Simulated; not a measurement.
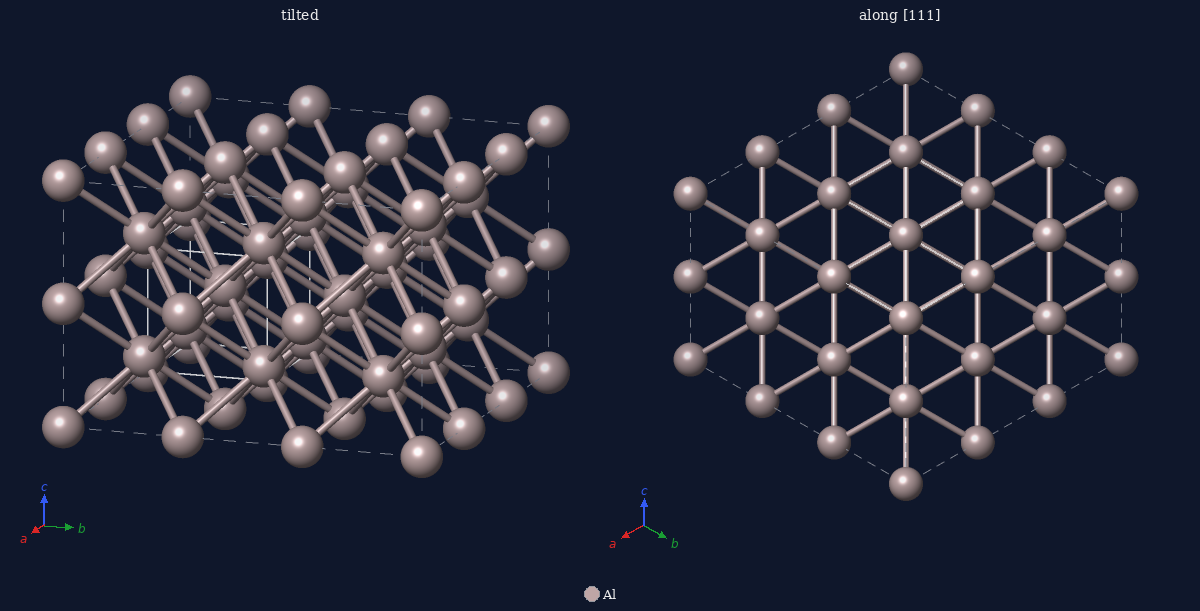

This ball-and-stick model is shown slightly off an axis and along [111]. One conventional unit cell is drawn solid; the view covers 3×3×2 cells. Cell: a = 3.182 Å, b = 3.182 Å, c = 3.182 Å, α = 90.00°, β = 90.00°, γ = 90.00°.

In words:

The element is aluminium. Space group: Im-3m (No. 229). Lattice: body-centred cubic. This arrangement goes by the name body-centred cubic (W type). The cell holds two atoms. Al is linked to eight Al in a cubic arrangement at about 2.8 Å. The bonds build a three-dimensional framework.

The model was built from a structure listed in the Materials Project. Earlier steps of the study may have refined or changed the cell and positions. A calculation with the program used it as input.

Time and hardware: the PBEsol single point behind this (18 atoms in its input) took 1.4 s on 4 threads of Arm Neoverse V2. The host was shared, and the program was a development build.
